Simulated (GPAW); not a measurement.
# Dielectric function and optical constants of B2W, part 2 of 2

Aim: the dielectric function of B2W, and the optical constants that follow from it.

GPAW 26.7.0; DFT, PBE, plane-wave PAW (GPAW data sets), scalar-relativistic, RPA, optical limit.

So far. Step 2 (Ground state): There are states at the Fermi level within the smearing, so the occupations stay smeared and the carriers get a Drude term.

## Step 4: Dielectric function, RPA (continued)

Values under 1 per cm are given as 1; sum at mesh points, not converged in k. Table of absorption coefficient by photon energy:

```tsv
photon energy (eV)	E ∥ x (1/cm)	E ∥ z (1/cm)
1.01	8.3e5	8.7e5
1.99	9.4e5	1.2e6
3.02	9.6e5	1.3e6
3.98	9.5e5	1.2e6
4.98	5.6e5	9.2e5
6.02	5.8e5	9.8e5
6.99	1.1e6	1.4e6
8.03	1.7e6	1.6e6
9.02	2.0e6	1.8e6
10.03	2.2e6	1.8e6
11.03	2.7e6	2.1e6
12.02	2.7e6	2.7e6
13.00	2.7e6	3.2e6
14.04	2.7e6	2.6e6
14.96	2.6e6	2.7e6
16.03	2.7e6	2.5e6
16.96	2.5e6	2.4e6
18.05	2.3e6	2.1e6
18.97	2.2e6	2.2e6
20.06	2.0e6	2.1e6
20.95	2.0e6	1.8e6
22.02	1.9e6	1.9e6
23.01	1.6e6	1.5e6
24.04	1.6e6	1.6e6
```

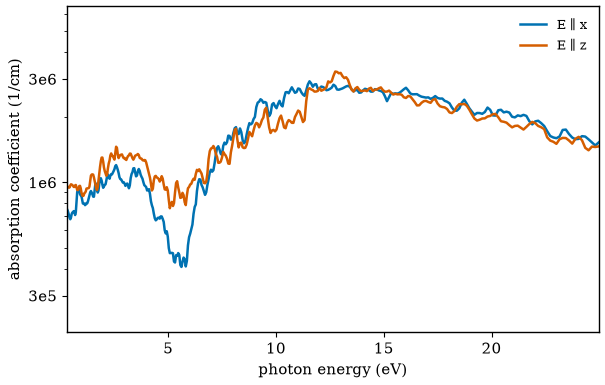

Absorption coefficient, plotted against photon energy.

The Im ε, E ∥ x has structure finer than the step of the table below, so its rows give means over 1 eV, whole bins alone (the curve runs from 0.305 to 25.0 eV). Peaks (eV: height): without local fields 0.7: 125; with local fields 0.7: 125.

Sum at mesh points, not converged in k. Im ε, E ∥ x against photon energy; means over each step:

```tsv
photon energy (eV)	without local fields	with local fields
1	65.2	65.1
2	25.3	25.2
3	11.0	10.8
4	4.88	4.88
5	3.34	3.30
6	5.36	5.34
7	8.80	8.76
8	9.81	9.74
9	10.3	10.3
10	8.47	8.47
11	7.42	7.35
12	5.28	5.25
13	3.86	3.85
14	2.86	2.83
15	2.21	2.17
16	1.82	1.81
17	1.28	1.30
18	0.934	0.941
19	0.829	0.842
20	0.794	0.800
21	0.642	0.640
22	0.514	0.483
23	0.499	0.442
24	0.465	0.413
```

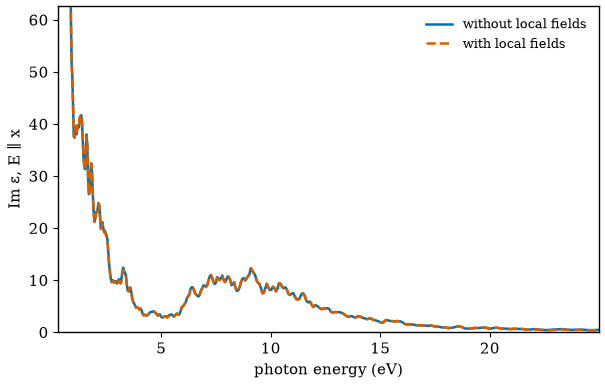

Im ε, E ∥ x, plotted against photon energy. Below 1 eV the curve runs off the scale.

Sum at mesh points, not converged in k. Loss function −Im 1/ε at q → 0 against energy loss; read off at these points:

```tsv
energy loss (eV)	E ∥ x	E ∥ z
2.0	0.0292	0.0153
4.0	0.114	0.0464
4.8	0.293	0.162
6.0	0.0777	0.154
8.0	0.0926	0.117
10.0	0.120	0.172
12.0	0.130	0.129
14.0	0.179	0.168
16.0	0.194	0.222
18.0	0.284	0.383
20.0	0.503	0.574
22.0	0.790	0.843
23.0	1.34	1.55
24.0	1.51	1.48
24.5	1.55	1.98
24.8	1.84	1.90
```

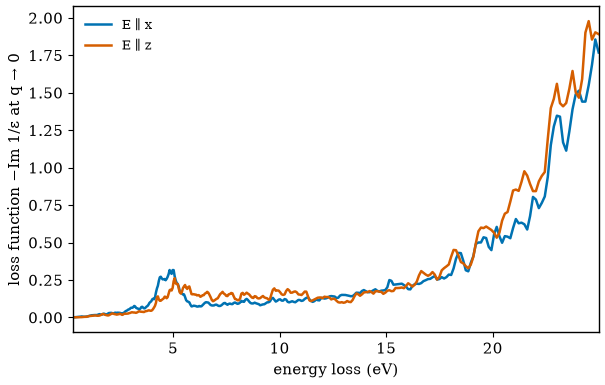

Loss function −Im 1/ε at q → 0, plotted against energy loss.

The reflectivity at normal incidence has structure finer than the step of the table below, so its rows give means over 1 eV, whole bins alone (the curve runs from 0.305 to 25.0 eV). Peaks (eV: height): E ∥ x 3.7: 68.2, 15.0: 57.7, 18.0: 61.1, 18.9: 61.4, 21.6: 55.7; E ∥ z 2.0: 82.7, 2.6: 82.4, 9.5: 47.7, 13.3: 66.0, 17.5: 61.0, 19.0: 61.0, 22.4: 48.2.

Sum at mesh points, not converged in k. The reflectivity at normal incidence by photon energy; means over each step:

```tsv
photon energy (eV)	E ∥ x (%)	E ∥ z (%)
1	84.5	88.4
2	73.3	77.2
3	67.1	76.3
4	55.1	68.3
5	21.4	40.9
6	25.3	30.7
7	33.9	33.8
8	38.5	34.7
9	42.3	37.2
10	43.8	37.2
11	49.0	35.9
12	53.1	46.3
13	54.0	59.4
14	54.0	56.5
15	54.0	58.8
16	55.6	59.7
17	56.9	55.3
18	57.2	53.0
19	53.8	55.3
20	49.1	48.5
21	51.1	45.1
22	52.7	43.7
23	44.7	38.1
24	42.6	34.8
```

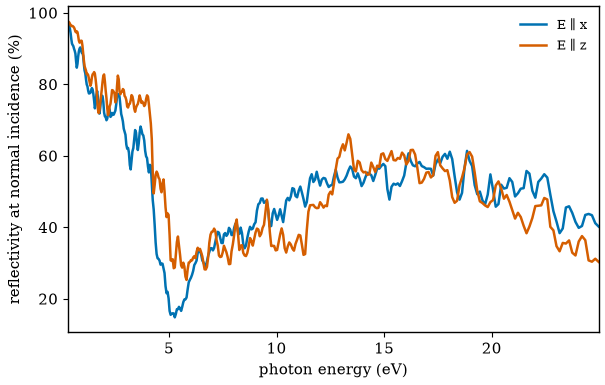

Reflectivity at normal incidence against photon energy.

Optical constants at common wavelengths, from n + ik = √ε:

```tsv
wavelength (nm)	n x	k x	R (%) x	1/α x	n z	k z	R (%) z	1/α z
1064	2.93	6.672	80.5	13 nm	3.21	7.647	83.1	11 nm
800	3.05	5.462	73.6	12 nm	2.43	6.742	83.0	9.4 nm
633	2.18	4.871	74.2	10 nm	2.33	6.478	82.5	7.8 nm
532	2.24	4.565	71.4	9.3 nm	2.61	5.670	77.0	7.5 nm
308	0.96	2.247	56.9	11 nm	0.66	2.899	76.4	8.5 nm
248	1.38	1.061	18.8	19 nm	1.08	1.744	41.3	11 nm
193	2.74	1.567	33.4	9.8 nm	1.91	1.753	33.8	8.8 nm
```

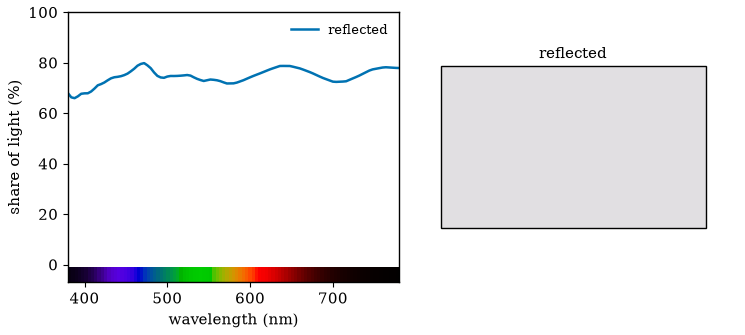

Light reflected across the visible range, with the colour that it makes of daylight (sRGB).

In reflection the computed colour is light grey: x = 0.312, y = 0.326, luminous reflectivity 74 %.

## Step 5: What came out

At this level (PBE, RPA) B2W is a metal. The mesh is too coarse to trust the carriers' weight, the reflectivity or the colour to better than tens of per cent. In reflection the computed colour is light grey: x = 0.312, y = 0.326, luminous reflectivity 74 %. The carriers' damping of 0.05 eV is typed, not computed; it shapes the response at the lowest energies. Spin-orbit coupling is left out although heavy atoms are present. In this version of GPAW the matrix elements of the optical limit are incomplete, which can lower ε − 1 by up to a tenth where first-row anions or d states rule, and shift it by more in d metals. GPAW's carrier term has the form −ωp²/(ω + i·rate)², which damps like twice the rate and fails at low energy, so the curves leave the lowest energies out. The sum runs over mesh points 0.13 Å⁻¹ apart with no interpolation, so peaks are partly noise of the mesh, and the Drude plasma energy, a sum over the Fermi surface, isn't converged.

Run times and hardware (GPAW, PBE, B2W, 3 atoms, cutoff 400 eV), all on 1 thread of Arm Neoverse V2, shared host:

| run | k-mesh | local-field cutoff | wall time |
| --- | --- | --- | --- |
| SCF | 9×9×7 | – | 6.2 s |
| states at fixed density | 18×18×18 | – | 53 s |
| dielectric function | 18×18×18 | 50 eV | 14 s |

Each time is that of one step. Some steps read the files of earlier runs, which need not all be listed here.

[Machine, clock and banner lines and Python warnings are left out of the logs.]

[Logs are printed without paths, hosts, clocks, repeated set-up lines and the standing remarks that a program may print on its own settings, such as how far it seeks lower states.]

[Hosts, paths, dates, database ids (printed as entryN), source tags and the programs' standing remarks are cut or masked in the printed files.]
